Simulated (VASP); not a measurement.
# Ta2Ge with LDA: from relaxation to properties, part 3 of 4

Wanted: the relaxed cell of Ta2Ge and its properties. The cell is invented: it takes the structure of a Materials Project entry for W2C (space group 164 there), with all of its atoms replaced by other elements, volume scaled by an estimate. It may not be a known or stable phase.

VASP 6.6.1; LDA; plane waves and PAW (Ta_pv, Ge_d); invented cell.

Still holding for the runs below: The k-mesh is coarse for a metal.

So far. Step 4 (Bands along the symmetry lines (LDA)): There is no gap at this level. Step 5 (Total and projected DOS (LDA)): The finer mesh and the other smearing move the Fermi level by +0.04 eV from the 6×6×8 run, a small shift, which tests the Fermi level alone. Of the states within 0.3 eV of the Fermi level, the largest shares in the PAW spheres are Ta d 49 % and Ta p 6 %. The rest lies in smaller channels or between the spheres.

## 6. Volume scan with LDA, volume scale 0.94

An equation of state needs energies on both sides of the minimum, all on one mesh and cutoff.

INCAR

```
SYSTEM = Ta2Ge
PREC = Accurate
ENCUT = 410
EDIFF = 1E-06
NELM = 100
ISMEAR = 1
SIGMA = 0.2
LREAL = .FALSE.
ALGO = Normal
GGA = CA
LORBIT = 11
LWAVE = .FALSE.
LCHARG = .FALSE.
ISIF = 2
```

POSCAR

```
Ta2Ge
1.0
    4.5241371671      0.0000000000      0.0000000000
   -2.2620685835      3.9180177009      0.0000000000
    0.0000000000      0.0000000000      2.6596178414
Ta Ge
2 1
Direct
    0.3333333300      0.6666666700      0.7294796003
    0.6666666700      0.3333333300      0.2705203997
    0.0000000000      0.0000000000      0.0000000000
```

KPOINTS

```
Automatic mesh
0
Gamma
6 6 8
0 0 0
```

PAW data sets: Ta_pv and Ge_d (LDA family, release 64).

Run with:

```sh
mpirun -np 1 vasp_std
```

What it wrote:

```text
[... set-up lines as in an earlier step ...]
 entering main loop
       N       E                     dE             d eps       ncg     rms          rms(c)
DAV:   1     0.284585250504E+03    0.28459E+03   -0.17613E+04  2164   0.301E+03
DAV:   2    -0.550926303096E+01   -0.29009E+03   -0.28501E+03  2014   0.612E+02
DAV:   3    -0.308367012099E+02   -0.25327E+02   -0.24786E+02  2344   0.133E+02
DAV:   4    -0.315509771180E+02   -0.71428E+00   -0.69918E+00  2318   0.219E+01
DAV:   5    -0.315719774487E+02   -0.21000E-01   -0.20991E-01  2602   0.352E+00    0.222E+01
DAV:   6    -0.308888930509E+02    0.68308E+00   -0.75023E-01  2256   0.745E+00    0.112E+01
DAV:   7    -0.306632547897E+02    0.22564E+00   -0.53744E-01  2418   0.653E+00    0.725E-01
DAV:   8    -0.306597601223E+02    0.34947E-02   -0.16752E-02  2370   0.123E+00    0.287E-01
DAV:   9    -0.306590856876E+02    0.67443E-03   -0.19037E-03  2416   0.569E-01    0.602E-02
DAV:  10    -0.306590713138E+02    0.14374E-04   -0.11718E-04  2624   0.125E-01    0.269E-02
DAV:  11    -0.306590716218E+02   -0.30801E-06   -0.93191E-06  2538   0.430E-02
   1 F= -.30659072E+02 E0= -.30657607E+02  d E =-.439307E-02
```

Elapsed: 40 s, on 1 MPI rank of AMD EPYC 7R43, shared host; peak memory 0.11 GiB.

Parts of OUTCAR (step 6):

```text
   ENCUT  =  410.0 eV  30.13 Ry    5.49 a.u.   7.47  7.47  4.39*2*pi/ulx,y,z

   NELECT =      36.0000    total number of electrons

 E-fermi :   7.4820

 k-point     1 :       0.0000    0.0000    0.0000
  band No.  band energies     occupation
    ...
     14       2.7837      2.00000
     15       3.7747      2.00000
     16       4.5566      2.00000
     17       7.2471      2.07007
     18       7.2472      2.07007
     19       9.4059     -0.00000
     20      10.6509     -0.00000
     21      10.6509     -0.00000
     22      12.9668      0.00000

  Total        3.4938560      3.4938560      5.0341510      0.0000000      0.0000000      0.0000000
  in kB      118.7392201    118.7392191    171.0863751      0.0000000      0.0000000      0.0000000
  external PRESSURE =     136.1882714 kB  Pullay stress =       0.0000000 kB

 POSITION                                       TOTAL-FORCE (eV/Angst)
 -----------------------------------------------------------------------------------
     -0.00000      2.61201      1.94014         0.000000      0.000000     -0.161186
      2.26207      1.30601      0.71948        -0.000000     -0.000000      0.161186
      0.00000      0.00000      0.00000         0.000000      0.000000      0.000000
 -----------------------------------------------------------------------------------
    total drift:                                0.000000      0.000000     -0.000000

  FREE ENERGIE OF THE ION-ELECTRON SYSTEM (eV)
  ---------------------------------------------------
  free  energy   TOTEN  =       -30.6590716218 eV

  energy  without entropy=      -30.6546785531  energy(sigma->0) =      -30.65760727

[... 2 parts as in an earlier step ...]

[... 14 further parts left out ...]
```

The scan keeps the cell's shape and the fractional positions fixed.

Numbers from this step:

| Quantity | Value |
| --- | --- |
| SCF cycles | 11 |
| irreducible k-points | 44 |
| free energy (TOTEN) | -30.66 eV |
| energy at zero smearing | -30.66 eV |
| Fermi energy | 7.482 eV |
| pressure | 13.62 GPa |

Force by atom:

| atom | x (eV/Å) | y (eV/Å) | z (eV/Å) | size |
| --- | --- | --- | --- | --- |
| Ta1 | 0.000 | 0.000 | -0.161 | 0.161 |
| Ta2 | 0.000 | 0.000 | 0.161 | 0.161 |
| Ge3 | 0.000 | 0.000 | 0.000 | 0.000 |

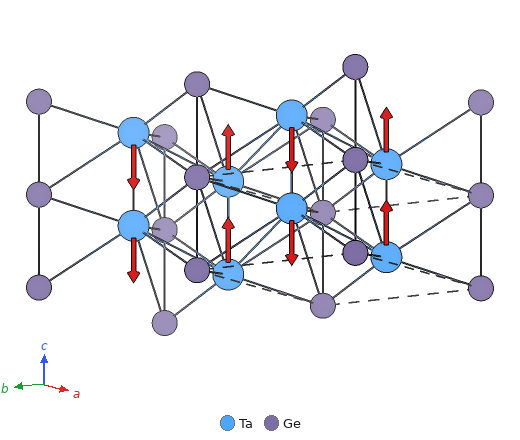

Force as arrows, the longest 0.161 eV/Å. 1×2×2 cells are drawn. Some periodic images of atoms are drawn too.

The pressure here is 13.62 GPa.

## 7. Volume scan with LDA, volume scale 0.96

INCAR is that of step 6.

POSCAR

```
Ta2Ge
1.0
    4.5559983378      0.0000000000      0.0000000000
   -2.2779991688      3.9456102839      0.0000000000
    0.0000000000      0.0000000000      2.6783481616
Ta Ge
2 1
Direct
    0.3333333300      0.6666666700      0.7294796003
    0.6666666700      0.3333333300      0.2705203997
    0.0000000000      0.0000000000      0.0000000000
```

KPOINTS is that of step 6.

Run with:

```sh
mpirun -np 1 vasp_std
```

What it wrote:

```text
[... set-up lines as in an earlier step ...]
 entering main loop
       N       E                     dE             d eps       ncg     rms          rms(c)
DAV:   1     0.277963319601E+03    0.27796E+03   -0.17537E+04  2212   0.297E+03
DAV:   2    -0.590579336543E+01   -0.28387E+03   -0.27870E+03  2032   0.604E+02
DAV:   3    -0.309051254393E+02   -0.24999E+02   -0.24488E+02  2326   0.131E+02
DAV:   4    -0.316488821156E+02   -0.74376E+00   -0.73657E+00  2310   0.222E+01
DAV:   5    -0.316707289375E+02   -0.21847E-01   -0.21827E-01  2576   0.350E+00    0.214E+01
DAV:   6    -0.309614557587E+02    0.70927E+00   -0.82524E-01  2280   0.759E+00    0.107E+01
DAV:   7    -0.307339623041E+02    0.22749E+00   -0.54765E-01  2378   0.652E+00    0.772E-01
DAV:   8    -0.307302321902E+02    0.37301E-02   -0.17061E-02  2354   0.120E+00    0.290E-01
DAV:   9    -0.307295018700E+02    0.73032E-03   -0.20062E-03  2414   0.592E-01    0.582E-02
DAV:  10    -0.307294904255E+02    0.11445E-04   -0.10703E-04  2658   0.126E-01    0.272E-02
DAV:  11    -0.307294904407E+02   -0.15189E-07   -0.10075E-05  2550   0.443E-02    0.837E-03
DAV:  12    -0.307294902529E+02    0.18779E-06   -0.12020E-06  1640   0.120E-02
   1 F= -.30729490E+02 E0= -.30727412E+02  d E =-.623364E-02
```

Wall time 41 s (1 MPI rank); peak memory 0.12 GiB.

Parts of OUTCAR (step 7):

```text
   ENCUT  =  410.0 eV  30.13 Ry    5.49 a.u.   7.52  7.52  4.42*2*pi/ulx,y,z

   NELECT =      36.0000    total number of electrons

 E-fermi :   7.2610

 k-point     1 :       0.0000    0.0000    0.0000
  band No.  band energies     occupation
    ...
     14       2.6665      2.00000
     15       3.6452      2.00000
     16       4.3334      2.00000
     17       7.0177      2.07089
     18       7.0177      2.07089
     19       9.1151     -0.00000
     20      10.3733     -0.00000
     21      10.3733     -0.00000
     22      12.6240      0.00000

  Total        2.0770329      2.0770328      3.5884546      0.0000000      0.0000000     -0.0000000
  in kB       69.1176836     69.1176830    119.4134562      0.0000000      0.0000000     -0.0000000
  external PRESSURE =      85.8829409 kB  Pullay stress =       0.0000000 kB

 POSITION                                       TOTAL-FORCE (eV/Angst)
 -----------------------------------------------------------------------------------
     -0.00000      2.63041      1.95380         0.000000     -0.000000     -0.118487
      2.27800      1.31520      0.72455        -0.000000      0.000000      0.118487
      0.00000      0.00000      0.00000        -0.000000      0.000000      0.000000
 -----------------------------------------------------------------------------------
    total drift:                                0.000000      0.000000     -0.000000

  FREE ENERGIE OF THE ION-ELECTRON SYSTEM (eV)
  ---------------------------------------------------
  free  energy   TOTEN  =       -30.7294902529 eV

  energy  without entropy=      -30.7232566084  energy(sigma->0) =      -30.72741237

[... 4 parts as in an earlier step ...]

[... 12 further parts left out ...]
```

This step gave:

```yaml
scf_cycles: 12
free_energy_toten: -30.73 eV
energy_at_zero_smearing: -30.73 eV
fermi_energy: 7.261 eV
pressure: 8.588 GPa
```

Force by atom:

| atom | x (eV/Å) | y (eV/Å) | z (eV/Å) | size |
| --- | --- | --- | --- | --- |
| Ta1 | 0.000 | 0.000 | -0.118 | 0.118 |
| Ta2 | 0.000 | 0.000 | 0.118 | 0.118 |
| Ge3 | 0.000 | 0.000 | 0.000 | 0.000 |

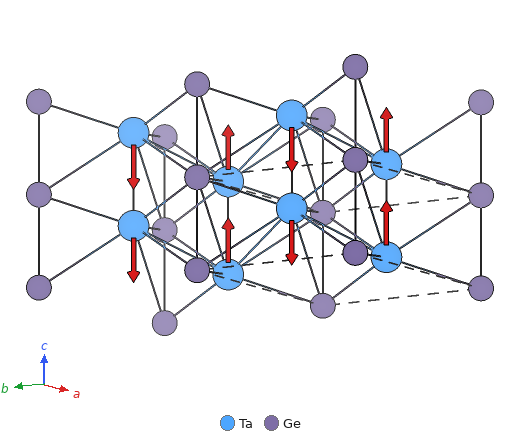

Force as arrows, the longest 0.118 eV/Å. 1×2×2 cells are drawn. Some periodic images of atoms are drawn too.

The pressure falls from 13.62 to 8.59 GPa.

## 8. Volume scan with LDA, volume scale 0.98

INCAR is that of step 7.

POSCAR

```
Ta2Ge
1.0
    4.5874200089      0.0000000000      0.0000000000
   -2.2937100044      3.9728222492      0.0000000000
    0.0000000000      0.0000000000      2.6968201119
Ta Ge
2 1
Direct
    0.3333333300      0.6666666700      0.7294796003
    0.6666666700      0.3333333300      0.2705203997
    0.0000000000      0.0000000000      0.0000000000
```

KPOINTS is that of step 7.

Run with:

```sh
mpirun -np 1 vasp_std
```

What it wrote:

```text
[... set-up lines as in an earlier step ...]
 entering main loop
       N       E                     dE             d eps       ncg     rms          rms(c)
DAV:   1     0.282547707611E+03    0.28255E+03   -0.17539E+04  2166   0.293E+03
DAV:   2    -0.548117746345E+01   -0.28803E+03   -0.28237E+03  2020   0.619E+02
DAV:   3    -0.308855464099E+02   -0.25404E+02   -0.24686E+02  2308   0.131E+02
DAV:   4    -0.317186770783E+02   -0.83313E+00   -0.82237E+00  2338   0.230E+01
[...]
DAV:  10    -0.307707891608E+02    0.15069E-04   -0.12301E-04  2622   0.131E-01    0.276E-02
DAV:  11    -0.307707892222E+02   -0.61425E-07   -0.11078E-05  2516   0.469E-02    0.866E-03
DAV:  12    -0.307707890207E+02    0.20153E-06   -0.12547E-06  1622   0.120E-02
   1 F= -.30770789E+02 E0= -.30768450E+02  d E =-.701623E-02
```

The job ended after 41 s (1 MPI rank; peak memory 0.12 GiB).

Parts of OUTCAR (step 8):

```text
  Total        0.8057509      0.8057509      2.2518718      0.0000000      0.0000000      0.0000000
  in kB       26.2658674     26.2658671     73.4065183      0.0000000      0.0000000      0.0000000
  external PRESSURE =      41.9794176 kB  Pullay stress =       0.0000000 kB

 POSITION                                       TOTAL-FORCE (eV/Angst)
 -----------------------------------------------------------------------------------
     -0.00000      2.64855      1.96728         0.000000     -0.000000     -0.079820
      2.29371      1.32427      0.72954        -0.000000      0.000000      0.079820
      0.00000      0.00000      0.00000         0.000000      0.000000      0.000000
 -----------------------------------------------------------------------------------
    total drift:                                0.000000      0.000000     -0.000000

  FREE ENERGIE OF THE ION-ELECTRON SYSTEM (eV)
  ---------------------------------------------------
  free  energy   TOTEN  =       -30.7707890207 eV

  energy  without entropy=      -30.7637727903  energy(sigma->0) =      -30.76845028

[... 1 part as in an earlier step ...]

[... 2 further parts left out ...]
[key lines of the parts left out:]
E-fermi :   7.0469
```

The pressure falls from 8.59 to 4.20 GPa.

The run ends at a pressure of 4.20 GPa, with forces up to 0.080 eV/Å.

## 9. Volume scan with LDA, volume scale 1

INCAR is that of step 8.

POSCAR

```
Ta2Ge
1.0
    4.6184170303      0.0000000000      0.0000000000
   -2.3092085151      3.9996664571      0.0000000000
    0.0000000000      0.0000000000      2.7150424222
Ta Ge
2 1
Direct
    0.3333333300      0.6666666700      0.7294796003
    0.6666666700      0.3333333300      0.2705203997
    0.0000000000      0.0000000000      0.0000000000
```

KPOINTS is that of step 8.

Run with:

```sh
mpirun -np 1 vasp_std
```

What it wrote:

```text
[... set-up lines as in an earlier step ...]
 entering main loop
       N       E                     dE             d eps       ncg     rms          rms(c)
[... 12 cycles as in an earlier step ...]
   1 F= -.30785812E+02 E0= -.30783540E+02  d E =-.681351E-02
```

It took 43 s on 1 MPI rank; peak memory 0.12 GiB.

Parts of OUTCAR (step 9):

```text
[... 6 parts as in an earlier step ...]

[... 1 further part left out ...]
[key lines of the parts left out:]
E-fermi :   6.8408
```

The pressure falls from 4.20 to 0.22 GPa.

The run ends at a pressure of 0.22 GPa, with forces up to 0.045 eV/Å.

## 10. Volume scan with LDA, volume scale 1.02

INCAR is that of step 9.

POSCAR

```
Ta2Ge
1.0
    4.6490034649      0.0000000000      0.0000000000
   -2.3245017324      4.0261550864      0.0000000000
    0.0000000000      0.0000000000      2.7330233596
Ta Ge
2 1
Direct
    0.3333333300      0.6666666700      0.7294796003
    0.6666666700      0.3333333300      0.2705203997
    0.0000000000      0.0000000000      0.0000000000
```

KPOINTS is that of step 9.

Run with:

```sh
mpirun -np 1 vasp_std
```

What it wrote:

```text
[... set-up lines as in an earlier step ...]
 entering main loop
       N       E                     dE             d eps       ncg     rms          rms(c)
DAV:   1     0.275898373056E+03    0.27590E+03   -0.17471E+04  2210   0.292E+03
DAV:   2    -0.626677930637E+01   -0.28217E+03   -0.27712E+03  2032   0.597E+02
DAV:   3    -0.309305052178E+02   -0.24664E+02   -0.24271E+02  2302   0.129E+02
DAV:   4    -0.317852885294E+02   -0.85478E+00   -0.84418E+00  2346   0.225E+01
[...]
DAV:  10    -0.307770635871E+02    0.20855E-04   -0.14766E-04  2632   0.140E-01    0.283E-02
DAV:  11    -0.307770634515E+02    0.13561E-06   -0.13962E-05  2520   0.518E-02    0.908E-03
DAV:  12    -0.307770632181E+02    0.23347E-06   -0.15186E-06  1694   0.125E-02
   1 F= -.30777063E+02 E0= -.30775031E+02  d E =-.609671E-02
```

Elapsed: 47 s, on 1 MPI rank; peak memory 0.12 GiB.

From OUTCAR (step 10):

```text
  Total       -1.5140623     -1.5140623     -0.2353228     -0.0000000      0.0000000     -0.0000000
  in kB      -47.4198986    -47.4198982     -7.3702270     -0.0000000      0.0000000     -0.0000000
  external PRESSURE =     -34.0700079 kB  Pullay stress =       0.0000000 kB

 POSITION                                       TOTAL-FORCE (eV/Angst)
 -----------------------------------------------------------------------------------
     -0.00000      2.68410      1.99368         0.000000      0.000000     -0.012359
      2.32450      1.34205      0.73934        -0.000000      0.000000      0.012359
      0.00000      0.00000      0.00000         0.000000      0.000000     -0.000000
 -----------------------------------------------------------------------------------
    total drift:                               -0.000000      0.000000     -0.000000

  FREE ENERGIE OF THE ION-ELECTRON SYSTEM (eV)
  ---------------------------------------------------
  free  energy   TOTEN  =       -30.7770632181 eV

  energy  without entropy=      -30.7709665085  energy(sigma->0) =      -30.77503098

[... 1 part as in an earlier step ...]

[... 2 further parts left out ...]
[key lines of the parts left out:]
E-fermi :   6.6426
```

The pressure falls from 0.22 to -3.41 GPa, so it vanishes between these two volumes.

## 11. Volume scan with LDA, volume scale 1.04

INCAR is that of step 10.

POSCAR

```
Ta2Ge
1.0
    4.6791926450      0.0000000000      0.0000000000
   -2.3395963225      4.0522996832      0.0000000000
    0.0000000000      0.0000000000      2.7507707618
Ta Ge
2 1
Direct
    0.3333333300      0.6666666700      0.7294796003
    0.6666666700      0.3333333300      0.2705203997
    0.0000000000      0.0000000000      0.0000000000
```

KPOINTS is that of step 10.

Run with:

```sh
mpirun -np 1 vasp_std
```

What it wrote:

```text
[... set-up lines as in an earlier step ...]
 entering main loop
       N       E                     dE             d eps       ncg     rms          rms(c)
DAV:   1     0.281317663996E+03    0.28132E+03   -0.17581E+04  2192   0.294E+03
DAV:   2    -0.593714052784E+01   -0.28725E+03   -0.28188E+03  2020   0.611E+02
DAV:   3    -0.309462871593E+02   -0.25009E+02   -0.24371E+02  2272   0.130E+02
DAV:   4    -0.317903811635E+02   -0.84409E+00   -0.83770E+00  2418   0.227E+01
[...]
DAV:  10    -0.307466984400E+02    0.22169E-04   -0.15925E-04  2618   0.143E-01    0.286E-02
DAV:  11    -0.307466981497E+02    0.29029E-06   -0.15114E-05  2532   0.538E-02    0.923E-03
DAV:  12    -0.307466979152E+02    0.23452E-06   -0.15363E-06  1652   0.124E-02
   1 F= -.30746698E+02 E0= -.30745006E+02  d E =-.507556E-02
```

It took 47 s on 1 MPI rank; peak memory 0.13 GiB.

Parts of OUTCAR (step 11):

```text
  Total       -2.5752356     -2.5752356     -1.3923609      0.0000000      0.0000000      0.0000000
  in kB      -79.1044051    -79.1044045    -42.7696337      0.0000000      0.0000000      0.0000000
  external PRESSURE =     -66.9928144 kB  Pullay stress =       0.0000000 kB

 POSITION                                       TOTAL-FORCE (eV/Angst)
 -----------------------------------------------------------------------------------
     -0.00000      2.70153      2.00663         0.000000      0.000000      0.017029
      2.33960      1.35077      0.74414        -0.000000     -0.000000     -0.017029
      0.00000      0.00000      0.00000         0.000000      0.000000      0.000000
 -----------------------------------------------------------------------------------
    total drift:                               -0.000000      0.000000     -0.000000

  FREE ENERGIE OF THE ION-ELECTRON SYSTEM (eV)
  ---------------------------------------------------
  free  energy   TOTEN  =       -30.7466979152 eV

  energy  without entropy=      -30.7416223546  energy(sigma->0) =      -30.74500606

[... 1 part as in an earlier step ...]

[... 2 further parts left out ...]
[key lines of the parts left out:]
E-fermi :   6.4518
```

The pressure falls from -3.41 to -6.70 GPa.

The run ends at a pressure of -6.70 GPa, with forces up to 0.017 eV/Å.

## 12. Volume scan with LDA, volume scale 1.06

A prediction first. A parabola through the 6 pressures of evenly scaled cells so far, P = 0.18 -190.9 t +414 t² GPa with t = ln(V/V₁) and V₁ the volume at scale 1, gives -9.54 GPa at t = +0.0583.

INCAR is that of step 11.

POSCAR

```
Ta2Ge
1.0
    4.7089972234      0.0000000000      0.0000000000
   -2.3544986116      4.0781112051      0.0000000000
    0.0000000000      0.0000000000      2.7682920671
Ta Ge
2 1
Direct
    0.3333333300      0.6666666700      0.7294796003
    0.6666666700      0.3333333300      0.2705203997
    0.0000000000      0.0000000000      0.0000000000
```

KPOINTS is that of step 11.

Run with:

```sh
mpirun -np 1 vasp_std
```

What it wrote:

```text
[... set-up lines as in an earlier step ...]
 entering main loop
       N       E                     dE             d eps       ncg     rms          rms(c)
DAV:   1     0.278575234197E+03    0.27858E+03   -0.17758E+04  2222   0.290E+03
DAV:   2    -0.659305360697E+01   -0.28517E+03   -0.28059E+03  2056   0.613E+02
DAV:   3    -0.309938645797E+02   -0.24401E+02   -0.23849E+02  2326   0.129E+02
DAV:   4    -0.317734251342E+02   -0.77956E+00   -0.77487E+00  2402   0.226E+01
[...]
DAV:  10    -0.306966891835E+02    0.23626E-04   -0.16491E-04  2646   0.149E-01    0.294E-02
DAV:  11    -0.306966886106E+02    0.57290E-06   -0.17627E-05  2486   0.569E-02    0.934E-03
DAV:  12    -0.306966883466E+02    0.26403E-06   -0.18770E-06  1774   0.135E-02
   1 F= -.30696688E+02 E0= -.30695416E+02  d E =-.381810E-02
```

Wall time 47 s (1 MPI rank); peak memory 0.12 GiB.

From OUTCAR (step 12):

```text
  Total       -3.5716870     -3.5716870     -2.4889424     -0.0000000     -0.0000000      0.0000000
  in kB     -107.6426970   -107.6426961    -75.0111856     -0.0000000     -0.0000000      0.0000000
  external PRESSURE =     -96.7655262 kB  Pullay stress =       0.0000000 kB

 POSITION                                       TOTAL-FORCE (eV/Angst)
 -----------------------------------------------------------------------------------
     -0.00000      2.71874      2.01941         0.000000      0.000000      0.043591
      2.35450      1.35937      0.74888        -0.000000      0.000000     -0.043591
      0.00000      0.00000      0.00000        -0.000000      0.000000      0.000000
 -----------------------------------------------------------------------------------
    total drift:                               -0.000000      0.000000     -0.000000

  FREE ENERGIE OF THE ION-ELECTRON SYSTEM (eV)
  ---------------------------------------------------
  free  energy   TOTEN  =       -30.6966883466 eV

  energy  without entropy=      -30.6928702457  energy(sigma->0) =      -30.69541565

[... 1 part as in an earlier step ...]

[... 2 further parts left out ...]
[key lines of the parts left out:]
E-fermi :   6.2677
```

The pressure falls from -6.70 to -9.68 GPa. The parabola predicted -9.54 GPa, +0.14 GPa off.

(Continued in part 4 of 4.)

[Lines on the potential files, build, host, timing and source positions are cut from VASP's logs without a mark.]

[Logs are printed without paths, hosts, clocks, repeated set-up lines and the standing remarks that a program may print on its own settings, such as how far it seeks lower states.]

[Hosts, paths, dates, database ids (printed as entryN), source tags and the programs' standing remarks are cut or masked in the printed files.]

[A measured line is paired with the nearest computed mode of its activity, which favours agreement.]

[In band tables of VASP the shares of atoms and orbitals are scaled to a sum of 1 inside the atoms' spheres.]
